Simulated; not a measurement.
# Run report: Li6Mg6CO, single-point calculation

The run: single-point calculation of Li6Mg6CO (slab, 14 atoms in the cell). Method and program: DFT PBE, scalar-relativistic, plane waves, PAW, no spin polarisation.

The structure derives from a Materials Project entry. Figures and captions count atoms from 1; the log counts them from 0 in places.

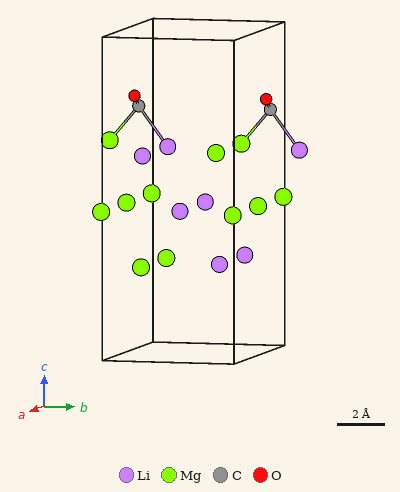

Fig. 1: The structure (ball-and-stick view of the cell of the calculation, with the vacuum cut short, seen slightly off an axis).

**Input**
```yaml
crystal:
  lattice:
    - [6.0569727226, 0.0, 0.0]
    - [-1.0400078962, 5.6524768901, 0.0]
    - [0.0, 0.0, 22.840612096]
  atoms:
    - { symbol: Li, position: [0.1282273941, 0.7467922416, 0.1751266552] }
    - { symbol: Li, position: [0.6282273941, 0.7467922416, 0.1751266552] }
    - { symbol: Mg, position: [0.3782273941, 0.2467922416, 0.1751266552] }
    - { symbol: Mg, position: [0.878227394, 0.2467922416, 0.1751266552] }
    - { symbol: Li, position: [0.2469707283, 0.4923811638, 0.2784938657] }
    - { symbol: Li, position: [0.7469707283, 0.4923811638, 0.2784938657] }
    - { symbol: Mg, position: [0.0004805976, 0.990826849, 0.2828822654] }
    - { symbol: Mg, position: [0.5004805976, 0.990826849, 0.2828822654] }
    - { symbol: Li, position: [0.3489102986, 0.2464331939, 0.3854335351] }
    - { symbol: Li, position: [0.8489102986, 0.2464331939, 0.3854335351] }
    - { symbol: Mg, position: [0.1438047325, 0.7268682575, 0.3870567067] }
    - { symbol: Mg, position: [0.6438047325, 0.7268682575, 0.3870567067] }
    - { symbol: C, position: [0.2463575156, 0.9866507257, 0.4575451854] }
    - { symbol: O, position: [0.4149972471, 1.0194005773, 0.4829385504] }
basis:
  ecutwfc: 420
kpoints:
  mp_grid: { grid: [5, 5, 1] }
hamiltonian:
  xc: pbe
scf:
  occupations: { method: gaussian, width: 0.1 }
output:
  forces: true
  eigenvalues: true
efield:
  axis: 3
  dipole_correction: true
  ramp_width: 0.04
```

Hardware: 1 thread of AMD EPYC 7571, 12 GiB of memory available, shared host.

Launched with:
```bash
dft run input.yaml --threads 1 --pin off --max-ram 3072MiB --backend cpu --events-out ev --progress --plain --runs-dir out
```

**Output**
```
Engine: dft, x86_64-unknown-linux-gnu
Pseudopotentials: kind: paw
Pseudopotential: Li, paw, valence charge 3, recommended cutoff 420 eV (normal), Li.paw
Pseudopotential: Mg, paw, valence charge 10, recommended cutoff 420 eV (normal), Mg.paw
Pseudopotential: C, paw, valence charge 4, recommended cutoff 420 eV (normal), C.paw
Pseudopotential: O, paw, valence charge 6, recommended cutoff 420 eV (normal), O.paw
Functional definition: PBE
  parameter kappa = 0.804
  parameter beta = 0.06672455060314922
  exchange = pbe_x(kappa = kappa, mu = beta*pi^2/3)
  correlation = pbe_c(beta = beta)
Crystal: 14 atoms, lattice volume = 781.992 Å³
Basis set: ecut = 420 eV, 15313 PW (Γ), exchange–correlation on 90×80×320 points (8 copies of the dense FFT grid, shifted against one another)
Bands: 58, of which v1, the nominal top of the filled ones, is band 44 counted from 1 (43 counted from 0)
Symmetry: 1 space group operations
Space group: P1 (ITA 1), of the structure as read, at distance tolerance 9.2e-5 Å
k-points: 13 of 25 (time reversal used)
Non-local potential: Li, projectors of the file, l = 0: 3, l = 1: 2, l = 2: 1
Non-local potential: Mg, projectors of the file, l = 0: 3, l = 1: 2, l = 2: 1
Non-local potential: C, projectors of the file, l = 0: 2, l = 1: 2, l = 2: 1
Non-local potential: O, projectors of the file, l = 0: 2, l = 1: 2, l = 2: 1
PAW form: soft (Blöchl's): semilocal exchange-correlation on the pseudo side does not see the compensation charge
PAW one-centre angular grid: Li, 110 points (default); XC on 64 Gauss nodes
PAW one-centre angular grid: Mg, 110 points (default); XC on 64 Gauss nodes
PAW one-centre angular grid: C, 110 points (default); XC on 64 Gauss nodes
PAW one-centre angular grid: O, 110 points (default); XC on 64 Gauss nodes
Initial density: superposition of atomic densities (neutral atoms: chi_scale 0, normalization atom), corrected by the library's trained network
Initial wavefunctions: pseudopotential atomic-orbital guess
Functional: x = pbe(κ = 0.804, μ = 0.2195149727645171), c = pbe(β = 0.06672455060314922)
SCF iter   1: F=—  HF=-13585.392479 eV  |F-HF|=—  |Δ(HF+E_count)|=         —  Δρ=4.98e-3  dr2=2.33e0  ethr=1.77e-3  p=-0.155 e·Å  D=-3.58e-2 V/Å  ΔV_dip=0.82 eV  dr2_dipole=1.07e0  V_vac-E_F(+/−)=4.23/3.41 eV  ⟨swp⟩=14.1  Hψ=4546  notcnv=0  defer=7
efield: sawtooth ramp at fractional position 0.8090 (placed from the atoms, in the widest stretch of the axis that holds none; the zero of the levels goes with the place), width 0.0400; the density the first Hamiltonian is built on has a dipole p = -0.155 e·Å; the dipole correction subtracts the counter field D = -3.58e-2 V/Å, which shifts the + side's vacuum level by +0.82 eV against the − side's; the planar-averaged density in the ramp window peaks in size at 2.2e-5 e/Å³
preconditioner: auto → LDOS  [metal: Δε(μ)=0.028 eV  Ē_g=5.859 eV  σ=0.100 eV  W_gap=0.15  n_scr=88 (ndim 8)  ℏωp=6.8 eV  f_vac=0.573  D(μ)=9.19/eV (n_scr^D=44)  β→1.0]
SCF iter   2: F=—  HF=-13585.247907 eV  |F-HF|=—  |Δ(HF+E_count)|=   1.45e-1  Δρ=1.85e-3  dr2=4.73e-2  ethr=1.77e-3  p=-0.025 e·Å  D=-5.74e-3 V/Å  ΔV_dip=0.13 eV  dr2_dipole=1.05e-3  V_vac-E_F(+/−)=3.75/3.62 eV  ⟨swp⟩=2.0  Hψ=947  notcnv=0  defer=73
SCF iter   3: F=—  HF=-13585.252727 eV  |F-HF|=—  |Δ(HF+E_count)|=   4.82e-3  Δρ=5.59e-4  dr2=7.48e-3  ethr=5.38e-5  p=-0.025 e·Å  D=-5.67e-3 V/Å  ΔV_dip=0.13 eV  dr2_dipole=2.39e-3  V_vac-E_F(+/−)=3.76/3.63 eV  ⟨swp⟩=2.0  Hψ=919  notcnv=0  defer=87
SCF iter   4: F=—  HF=-13585.252949 eV  |F-HF|=—  |Δ(HF+E_count)|=   2.22e-4  Δρ=1.97e-4  dr2=4.86e-4  ethr=8.50e-6  p=-0.018 e·Å  D=-4.12e-3 V/Å  ΔV_dip=0.09 eV  dr2_dipole=5.35e-5  V_vac-E_F(+/−)=3.74/3.65 eV  ⟨swp⟩=2.0  Hψ=785  notcnv=0  defer=87
SCF iter   5: F=—  HF=-13585.253031 eV  |F-HF|=—  |Δ(HF+E_count)|=   8.12e-5  Δρ=7.67e-5  dr2=8.02e-5  ethr=5.52e-7  p=-0.015 e·Å  D=-3.55e-3 V/Å  ΔV_dip=0.08 eV  dr2_dipole=6.05e-7  V_vac-E_F(+/−)=3.73/3.65 eV  ⟨swp⟩=2.0  Hψ=849  notcnv=0  defer=87
SCF iter   6: F=—  HF=-13585.252960 eV  |F-HF|=—  |Δ(HF+E_count)|=   7.03e-5  Δρ=2.20e-5  dr2=6.54e-6  ethr=9.12e-8  p=-0.015 e·Å  D=-3.40e-3 V/Å  ΔV_dip=0.08 eV  dr2_dipole=3.43e-7  V_vac-E_F(+/−)=3.73/3.65 eV  ⟨swp⟩=2.0  Hψ=941  notcnv=0  defer=79
SCF iter   7: F=—  HF=-13585.252964 eV  |F-HF|=—  |Δ(HF+E_count)|=   3.74e-6  Δρ=6.76e-6  dr2=5.85e-7  ethr=7.44e-9  p=-0.014 e·Å  D=-3.31e-3 V/Å  ΔV_dip=0.08 eV  dr2_dipole=6.92e-8  V_vac-E_F(+/−)=3.73/3.66 eV  ⟨swp⟩=2.0  Hψ=858  notcnv=0  defer=79
SCF iter   8: F=-13585.252965 eV  HF=-13585.252965 eV  |F-HF|=2.15e-8  |Δ(HF+E_count)|=   5.08e-7  Δρ=1.71e-6  dr2=7.84e-8  ethr=1.14e-10  p=-0.014 e·Å  D=-3.29e-3 V/Å  ΔV_dip=0.08 eV  dr2_dipole=1.61e-8  V_vac-E_F(+/−)=3.73/3.66 eV  ⟨swp⟩=18.8  Hψ=3679  notcnv=0
SCF 1 converged in 8 iterations: F = -13585.252965 eV  dr2 = 7.84e-8
  greatest PAW one-centre occupation: 1.000 electrons in one spin orbital (limit 2), on the Mg atom at site 10 (counted from 0), in its partial waves of l = 0
SCF converged after 8 iterations
Free energy (F): -13585.252965 eV
Harris-Foulkes:  -13585.252965 eV  (|F-HF|=2.15e-8)
Internal energy: -13585.207788 eV  (E = F + TS)
E sigma→0 (E₀):  -13585.230376 eV
Entropy (-TS):   -0.045177 eV (-3.227 meV/atom)
Fermi energy:    -1.006387 eV
Dipole field:    D = -0.003379 V/Å  (p = -0.014601 e·Å, saw-weighted, corrected)
Work function:   Φ+ = 3.7319 eV   Φ− = 3.6547 eV
Levels:          The Fermi level and band energies are counted from a zero that moves with the ramp; work functions are not
--- Per-component energies (eV) ---
  E_band       = -3250.025191
  E_kinetic    = 832.106840
  E_local      = -44827.531984  (includes V_loc(G=0)·N_el)
  E_nonlocal   = 453.437548
  E_hartree    = 20512.111717
  E_xc         = -347.240071
  E_vxc        = -443.783951  (∫ρ·V_xc dr)
  E_paw        = -2138.537871  (= ΣΔE_a)
  E_vpaw       = -288.324108  (= ΣTr[D̂ρ^β])
  E_aug_tail   = 0.002521  (compensation charges beyond the density's cutoff)
  E_efield     = 0.000025  (sawtooth field / dipole correction)
  E_vefield    = -0.176785  (∫n·V_field dr)
  E_ewald      = 11930.443487
  E_smearing   = -0.045177  (= −TS)
  E_closure    = -0.000000  (closes the sum)
  Σ components = -13585.252965   (vs F -13585.252965, Δ=0.00e0)
--- Forces (eV/Å), atoms counted from 1 ---
  atom   1  Li     0.03820259    -0.02873858     0.00211132
  atom   2  Li     0.02266824    -0.00046113     0.05389271
  atom   3  Mg    -0.09118840     0.07794131    -0.02664705
  atom   4  Mg     0.01575496     0.01089234    -0.01968302
  atom   5  Li    -0.01284921     0.03191552     0.03256078
  atom   6  Li     0.00216137    -0.00140730     0.04404588
  atom   7  Mg    -0.01948793     0.02200972    -0.05879853
  atom   8  Mg    -0.00702163     0.04126530     0.03800453
  atom   9  Li    -0.03282111     0.14238104    -0.16966572
  atom  10  Li     0.07341459     0.09356657    -0.00400994
  atom  11  Mg    -0.35608863    -0.35711381    -0.40202532
  atom  12  Mg     0.01914699    -0.16703058    -0.22622345
  atom  13  C     -0.42397541    -0.65651230    -0.55291899
  atom  14  O      0.77215485     0.79135291     1.28934001
  max |Σ_I F_I| component: 7.13e-5 eV/Å
--- Band table (eV; the first three rows and the last of 13) ---
  k-point 0: bands = ["-77.2184", "-77.0839", "-77.0524", "-76.9154", "-76.8393", "-76.8311", "-47.8727", "-47.7837", "-47.7611", "-47.7035", "-47.4140", "-47.3849", "-44.0145", "-43.9592", "-43.9506", "-43.8659", "-43.8341", "-43.8301", "-43.8235", "-43.8046", "-43.7825", "-43.6809", "-43.6687", "-43.6608", "-43.6048", "-43.5994", "-43.5889", "-43.5855", "-43.5798", "-43.5731", "-25.9636", "-11.4211", "-9.0506", "-8.9059", "-7.6087", "-6.1946", "-4.8199", "-2.9042", "-2.6204", "-2.3323", "-1.8990", "-1.5809", "-1.4925", "-1.3618", "-1.2271", "-0.6296", "-0.3679", "-0.1617", "0.1032", "0.3154", "0.7502", "1.0205", "1.5979", "1.6993", "2.0023", "2.2087", "2.3081", "2.4255"]
  k-point 1: bands = ["-77.2184", "-77.0839", "-77.0524", "-76.9154", "-76.8393", "-76.8311", "-47.8727", "-47.7837", "-47.7611", "-47.7035", "-47.4140", "-47.3849", "-44.0145", "-43.9592", "-43.9506", "-43.8659", "-43.8340", "-43.8301", "-43.8235", "-43.8046", "-43.7825", "-43.6809", "-43.6687", "-43.6608", "-43.6048", "-43.5994", "-43.5889", "-43.5855", "-43.5798", "-43.5731", "-25.9636", "-11.4204", "-9.0494", "-8.9140", "-7.5913", "-6.0786", "-4.7713", "-3.3368", "-2.6323", "-2.4484", "-2.1314", "-1.7586", "-1.4871", "-1.2568", "-0.9661", "-0.5843", "-0.4469", "-0.2370", "0.0952", "0.7342", "1.0284", "1.2098", "1.4478", "1.6784", "2.0219", "2.1014", "2.2564", "2.4370"]
  k-point 2: bands = ["-77.2184", "-77.0839", "-77.0524", "-76.9154", "-76.8393", "-76.8311", "-47.8727", "-47.7837", "-47.7611", "-47.7035", "-47.4140", "-47.3849", "-44.0145", "-43.9592", "-43.9506", "-43.8659", "-43.8340", "-43.8301", "-43.8235", "-43.8046", "-43.7825", "-43.6809", "-43.6687", "-43.6608", "-43.6048", "-43.5994", "-43.5889", "-43.5855", "-43.5798", "-43.5731", "-25.9635", "-11.4194", "-9.0478", "-8.9268", "-7.5634", "-5.8014", "-4.8352", "-3.7519", "-3.0573", "-2.4379", "-2.0449", "-1.6402", "-1.5884", "-1.3527", "-1.0610", "-0.7163", "-0.4694", "-0.0181", "0.2350", "0.4166", "0.9340", "1.0146", "1.6773", "1.9906", "2.0729", "2.2599", "2.5236", "2.6741"]
  k-point 12: bands = ["-77.2184", "-77.0839", "-77.0524", "-76.9154", "-76.8392", "-76.8313", "-47.8726", "-47.7832", "-47.7616", "-47.7035", "-47.4136", "-47.3853", "-44.0145", "-43.9592", "-43.9499", "-43.8658", "-43.8336", "-43.8302", "-43.8185", "-43.8048", "-43.7877", "-43.6809", "-43.6690", "-43.6613", "-43.5996", "-43.5953", "-43.5892", "-43.5854", "-43.5838", "-43.5784", "-25.9635", "-11.4283", "-9.0416", "-8.9115", "-7.5509", "-5.5718", "-4.6294", "-4.2345", "-3.4498", "-2.5320", "-2.3723", "-1.7986", "-1.5810", "-1.1642", "-0.7689", "-0.4809", "-0.4210", "-0.0421", "0.1919", "0.4884", "0.8987", "1.4408", "1.6311", "1.9395", "2.3795", "2.4641", "2.7355", "3.0646"]
```

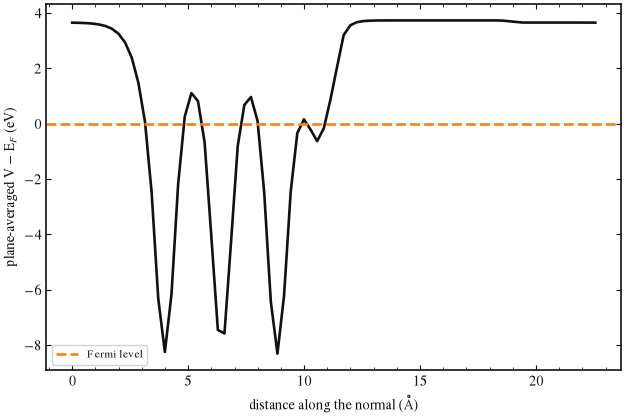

Fig. 2: Plane average of the electrostatic potential energy of an electron across the cell, from the Fermi level. The vacuum level lies 3.73 eV above the Fermi level on the upper side and 3.65 eV on the lower.

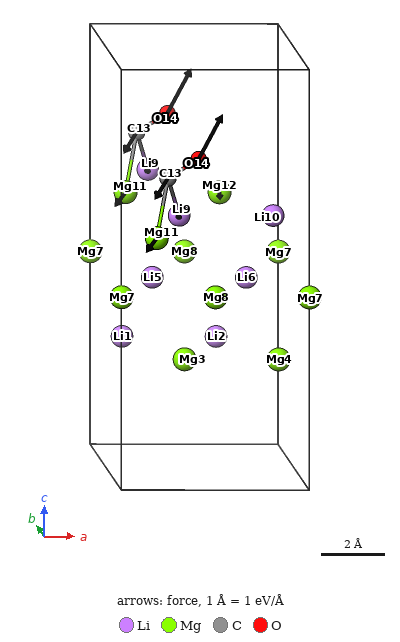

Fig. 3: Forces on the atoms as black arrows (ball-and-stick view of the cell of the calculation, with the vacuum cut short, seen slightly off an axis; atoms are numbered from 1 in the order of the input); the smallest are left out. The largest act on O14 (1.70 eV/Å); C13 (0.96 eV/Å); Mg11 (0.64 eV/Å). The geometry is not a stationary point of this energy.

**Summary**

- outcome: converged
- electrons treated: 88
- free energy: −13585.2530 eV
- work function, top face: 3.73 eV
- work function, bottom face: 3.65 eV
- Fermi energy: −1.006 eV
- gap on the k-point mesh: none (metallic)
- work function (upper face): 3.73 eV
- largest force (length of the vector): 1.698 eV/Å
- wall time: 2 min
- peak memory: 0.99 GiB
